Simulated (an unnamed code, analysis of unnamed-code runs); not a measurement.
# YPO4 (I4_1/amd): H_i (4-fold void), q = +1, part 2 of 2

Aim: the structure, spin and electronic states of H_i (4-fold void) in YPO4 (I4_1/amd) with charge +1. The model is a cell of 48 host atoms with 1 H put in.

unnamed code; plane-wave PAW DFT, LDA; relaxation and single points of a defect supercell at fixed charge in a uniform background.

So far: The starting structure; Relaxation, LDA.

## (2) Relaxation, LDA (continued)

Level of this step: plane-wave PAW DFT, LDA; relaxation of all atoms of a defect supercell at fixed charge in a uniform background (unnamed code).

Step by step:

| step | energy less that of the first step (eV) | largest force component (eV/Å) |
| --- | --- | --- |
| 1 | 0.0000 | 3.1369 |
| 2 | -1.2313 | 1.7069 |
| 3 | -2.1089 | 2.0612 |
| 4 | -2.8705 | 1.1923 |
| 5 | -2.7660 | 6.1517 |
| 6 | -3.1035 | 0.7468 |
| 7 | -3.2083 | 0.4893 |
| 8 | -3.2241 | 0.2879 |
| 9 | -3.2271 | 0.3073 |
| 10 | -3.2455 | 0.0479 |
| 11 | -3.2458 | 0.0141 |
| 12 | -3.2458 | 0.0041 |

Relaxation step 5 was tried and not accepted.

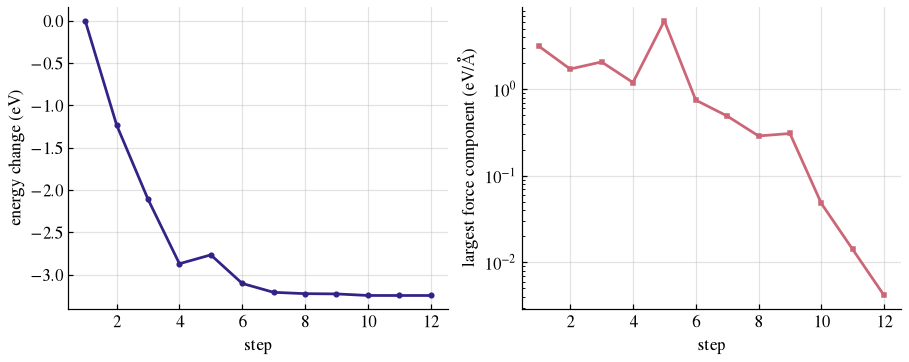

Energy and largest force along the relaxation.

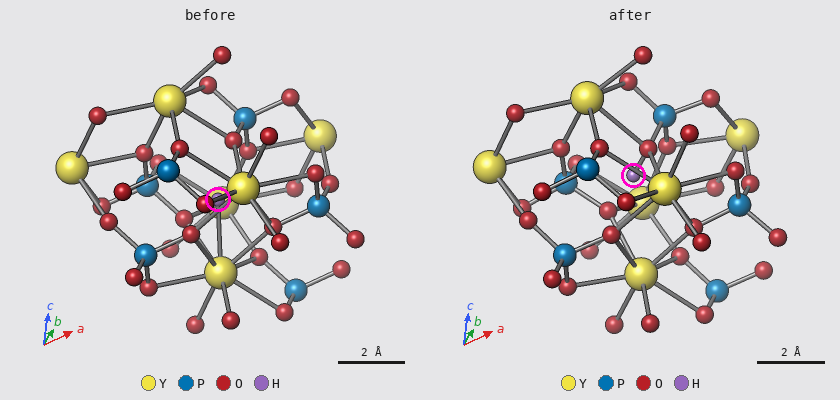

Before and after: the atoms that start within 5 Å of the centre. H49, which moves most, is ringed if it is among them.

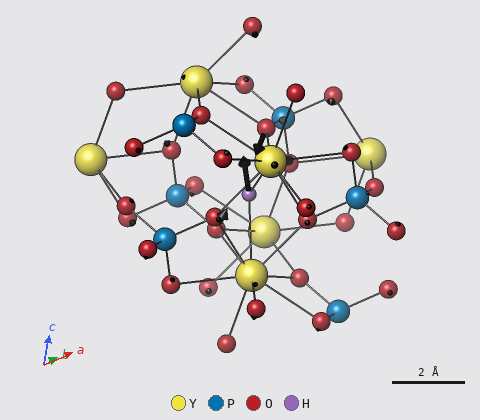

Displacements in the relaxation from the typed sites near the centre, exaggerated; the longest in the cell stands for 0.79 Å.

The atoms that moved most (Å, from the sites as typed, ahead of the random displacement):

| atom | dx | dy | dz | length |
| --- | --- | --- | --- | --- |
| H49 | 0.756 | 0.244 | -0.027 | 0.795 |
| O28 | 0.002 | -0.427 | 0.096 | 0.438 |
| O35 | -0.001 | 0.308 | -0.035 | 0.310 |
| O44 | 0.191 | -0.034 | 0.066 | 0.205 |
| O37 | -0.130 | -0.035 | -0.048 | 0.143 |
| P12 | 0.096 | -0.066 | 0.067 | 0.134 |
| O31 | 0.115 | 0.012 | -0.039 | 0.122 |
| O18 | -0.117 | 0.012 | 0.029 | 0.121 |

The largest force component ends at 0.0041 eV/Å, within the tolerance of 0.01 eV/Å. The energy fell by 3.25 eV, counted from the randomly displaced start.

Neighbours of H49 at the end:

| atom | distance (Å) |
| --- | --- |
| O28 | 1.042 |
| O35 | 1.656 |
| P12 | 2.150 |
| O31 | 2.351 |
| O44 | 2.354 |
| P15 | 2.442 |
| O17 | 2.521 |
| O40 | 2.591 |

Among the atoms that came to bonding distance: O28–H49 1.04 Å (from 1.92).

## (3) Levels and charges at this geometry

This run also reports how far each state near the gap is spread.

qp1.point/input.yaml

```yaml
crystal:
  checkpoint: "../qp1.relax_smeared.run"
  host: checkpoint
total_charge: 1
basis:
  ecutwfc: 420
  xc_grid: 2
hamiltonian:
  xc: lda
kpoints:
  mp_grid: { grid: [1, 1, 1] }
scf:
  occupations: { method: fermi_dirac, width: 0.01 }
  max_iter: 80
output:
  forces: true
  eigenvalues: true
  charged_corrections:
    epsilon: [3.21, 3.21, 3.63]
    static_epsilon: [8.66, 8.66, 9.87]
    defect_position: [0.839241, 0.285759, 0.910759]
  eigenstates: { localisation: true }
  populations: true
  band_densities: [{ bands: [v1, v1] }, { bands: [c1, c1] }]
  write_density: true
  write_potential: true
  volumetric_format: npy
checkpoint:
  write: "../qp1.point.run"
  compress: false
  write_wavefunctions: false
  write_every: 100000
```

The run is started by

```
$ dft run input.yaml --threads 4 --pin off --max-ram 7536MiB --backend cpu --events-out ev --progress --plain --runs-dir out
```

Numbers of over 12 decimals in the logs are rounded to 6 here.

What it wrote:

```text
[...]
crystal.checkpoint: the structure is that of <dir>, a `relax` run, at its step 12: its result, under lda at a charge of 1 e; 49 atoms read, 0 with a starting moment; no density is read with it (checkpoint.read); crystal.structure_sha256 for this input is
[...]
Crystal: 49 atoms, lattice volume = 553.251 Å³
Basis set: ecut = 420 eV, 10759 PW (Γ), exchange–correlation on 128×128×144 points (8 copies of the dense FFT grid, shifted against one another)
Bands: 209, of which v1, the nominal top of the filled ones, is band 160 counted from 1 (159 counted from 0)
Symmetry: 1 space group operations
[...]
k-points: 1
[...]
SCF iter   1: F=—  HF=-53636.155595 eV  |F-HF|=—  |Δ(HF+E_count)|=         —  Δρ=1.20e-2  dr2=7.31e-1  ethr=1.77e-3  ⟨swp⟩=8.0  Hψ=1055  notcnv=0  defer=13
[...]
SCF iter   9: F=-53635.940184 eV  HF=-53635.940184 eV  |F-HF|=1.27e-9  |Δ(HF+E_count)|=   1.95e-8  Δρ=1.12e-6  dr2=7.27e-9  ethr=3.13e-11  ⟨swp⟩=23.0  Hψ=1955  notcnv=0
SCF 1 converged in 9 iterations: F = -53635.940184 eV  dr2 = 7.27e-9
[...]
SCF converged after 9 iterations
Free energy (F): -53635.940184 eV
[...]
Internal energy: -53635.940184 eV  (E = F + TS)
E sigma→0 (E₀):  -53635.940184 eV
Fermi energy:    9.854112 eV
[...]
--- Forces (eV/Å), atoms counted from 1 ---
  atom   1  Y      0.00097917    -0.00016064     0.00031205
  atom   2  Y      0.00009416     0.00010427     0.00008505
  [... 5 atoms left out ...]
  atom   8  Y      0.00049576     0.00041634    -0.00061579
  [... 3 atoms left out ...]
  atom  12  P      0.00013135     0.00027256    -0.00027488
  [... 2 atoms left out ...]
  atom  15  P     -0.00050736     0.00084828    -0.00099994
  [... 1 atom left out ...]
  atom  17  O      0.00007904    -0.00017065     0.00014497
  [... 10 atoms left out ...]
  atom  28  O     -0.00196885     0.00409077    -0.00016335
  [... 2 atoms left out ...]
  atom  31  O      0.00002550    -0.00057412    -0.00006894
  [... 3 atoms left out ...]
  atom  35  O      0.00034674    -0.00070208    -0.00006585
  [... 4 atoms left out ...]
  atom  40  O     -0.00017339     0.00011588     0.00006730
  [... 8 atoms left out ...]
  atom  49  H      0.00015682    -0.00277803    -0.00071859
  max |Σ_I F_I| component: 2.86e-5 eV/Å
[...]
F Makov-Payne    = n/a  (the rows are of the electrons' constant alone; dft place-levels tells what screens the charge)
[...]
--- Band table (eV) ---
[...]
--- Löwdin populations: 49 sites ---
  site symbol       q [e]
     0      Y      9.8334
     1      Y      9.8282
  [... 5 atoms left out ...]
     7      Y      9.8396
  [... 3 atoms left out ...]
    11      P      2.8458
  [... 2 atoms left out ...]
    14      P      2.8586
  [... 1 atom left out ...]
    16      O      6.7135
  [... 10 atoms left out ...]
    27      O      6.6258
  [... 2 atoms left out ...]
    30      O      6.7073
  [... 3 atoms left out ...]
    34      O      6.7165
  [... 4 atoms left out ...]
    39      O      6.7135
  [... 8 atoms left out ...]
    48      H      0.6108
  spilling = 0.011063 (of n_electrons = 320.000000)
--- Band densities, each state counted as filled ---
  window                                       electrons  max residual (eV)  cut levels
  bands: [v1, v1]                               2.000000             2.2e-9           0
  bands: [c1, c1]                               2.000000             1.6e-4           0
```

Elapsed: 5.4 s, on 4 threads of Arm Neoverse V1, shared host; peak memory 0.68 GiB; 19 s of CPU time.

States next to the filling edge at the first k-point, on the run's own zero (eigenstates.tsv). The participation number counts the atoms that a state is spread over, of 49; bands count from 0.

```
spin  band  energy (eV)  occupation  participation  largest share on  share
both   154        6.363        2.00           18.7               O41   0.10
both   155        6.380        2.00           21.1               O27   0.09
both   156        6.407        2.00           15.8               O33   0.13
both   157        6.458        2.00           11.2               O36   0.12
both   158        6.527        2.00           10.9               O40   0.12
both   159        6.829        2.00           27.9               O48   0.05
both   160       12.879        0.00           29.2                Y7   0.11
both   161       13.015        0.00           16.2                Y7   0.19
both   162       13.068        0.00           15.5                Y4   0.19
both   163       13.099        0.00           12.2                Y1   0.24
both   164       13.198        0.00           10.1                Y8   0.26
```

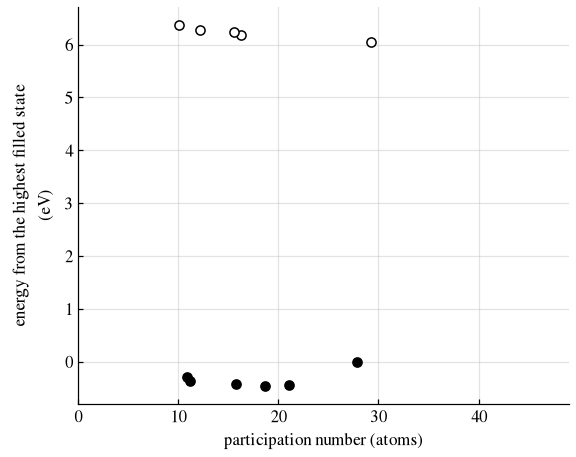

States next to the filling edge at the first k-point: energy against spread. Filled marks are occupied, open marks empty.

Under LDA at the zone centre alone, the highest filled state is spread over 28 of 49 atoms, and the lowest empty one, 6.05 eV above it, is spread over 29 of 49 atoms.

Valence electrons by atom (Löwdin), nearest atoms first, with the excess over far atoms of the same element, which can also hold differences between inequivalent host sites (the log counts sites from 0):

| atom | distance from the centre (Å) | electrons | excess |
| --- | --- | --- | --- |
| H49 | 0.80 | 0.611 | - |
| O28 | 1.55 | 6.626 | -0.075 |
| O35 | 1.65 | 6.717 | 0.016 |
| O17 | 1.95 | 6.714 | 0.013 |
| O40 | 1.95 | 6.714 | 0.013 |
| Y8 | 2.33 | 9.840 | 0.009 |
| Y1 | 2.38 | 9.833 | 0.003 |
| P15 | 2.78 | 2.859 | 0.012 |

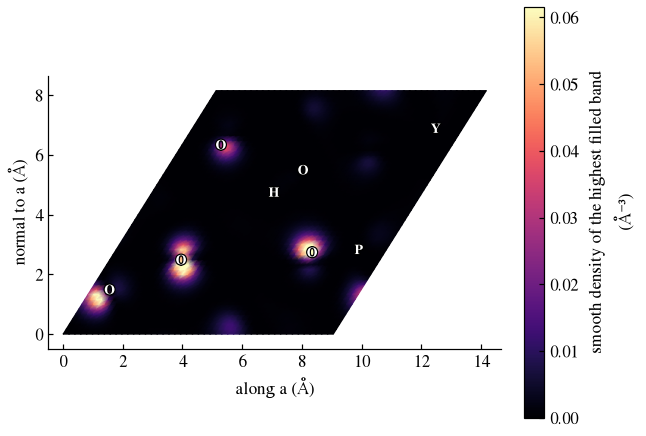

Smooth density of the highest filled band in the ac plane at fractional y = 0.286, through the centre, with atoms of Y and P and O and H within 0.45 Å of it.

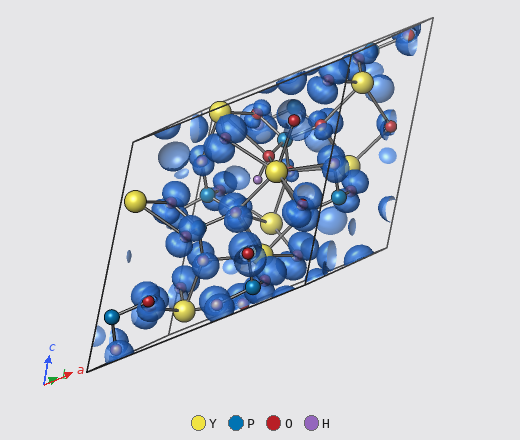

Surface of smooth density of the highest filled band = 0.012 Å⁻³, which holds about 70 % of the integral of its size.

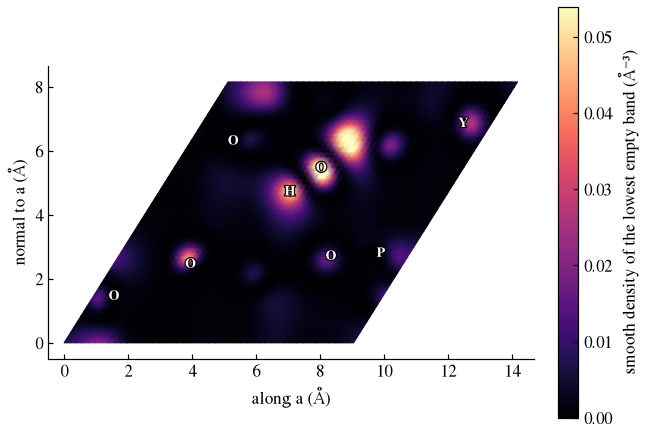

Smooth density of the lowest empty band in the ac plane at fractional y = 0.286, through the centre, with atoms of Y and P and O and H within 0.45 Å of it.

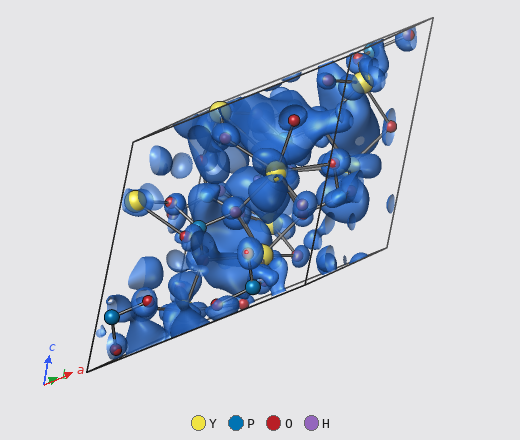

Surface of smooth density of the lowest empty band = 0.0051 Å⁻³, which holds about 70 % of the integral of its size.

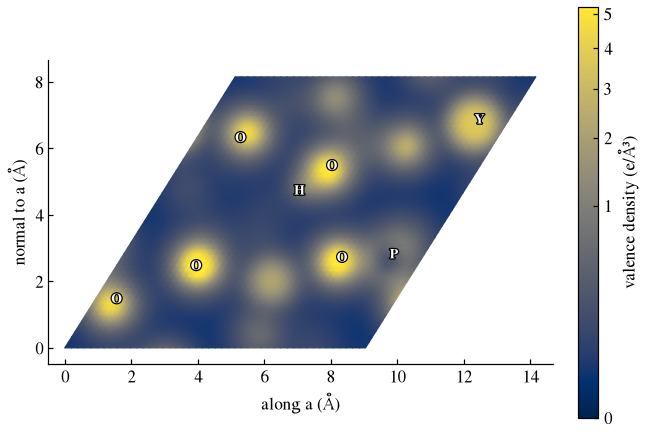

Valence density in the ac plane at fractional y = 0.286, through the centre, with atoms of Y and P and O and H within 0.45 Å of it. It is the smooth field of the valence electrons, not physical close to the nuclei. The colour scale is stretched toward low values.

## (4) Results

```
charge                                                                 : +1
total moment                                                           : none, the run has no spin polarisation
energy gained in the first finished relaxation of this state as set up : 3.25 eV, from the start as set up
largest displacement from the places given at the start                : 0.79 Å
neighbours of H49                                                      : O 1.04, O 1.66, P 2.15, O 2.35, O 2.35, P 2.44 Å
highest filled state at the first k-point                              : spread over 28 of 49 atoms
lowest empty state at the first k-point                                : 6.05 eV above it, spread over 29 of 49 atoms
```

What this shows: At charge +1 the cell relaxes by 3.25 eV from its start (a figure that depends in part on that start) in its first finished relaxation; after the last one (LDA) atoms stand up to 0.79 Å from the places given at the start; at the first k-point the highest filled state is spread over 28 of 49 atoms and the lowest empty one lies 6.05 eV above it. The energy fell by 3.246 eV from the randomly displaced start; against the sites as typed, H49 ends farthest off, by 0.79 Å. H49 ends 0.80 Å from where it was put, so the defect's name tells the start alone. Limits: sampling at the zone centre alone can move energies of charged and open-shell states by tenths of an eV or more in cells of this size; LDA makes the gap too small and tends to spread out bound carriers.

[Logs are printed without paths, hosts, clocks, repeated set-up lines and the standing remarks that a program may print on its own settings, such as how far it seeks lower states.]

[Hosts, paths, dates, database ids (printed as entryN), source tags and the programs' standing remarks are cut or masked in the printed files.]

[A defect's name tells the site on which it was built; relaxed atoms can leave that site.]

[For some hosts the program warned that the k-mesh of the response run may be too coarse for force constants and the static dielectric constant; such warnings are not shown here.]
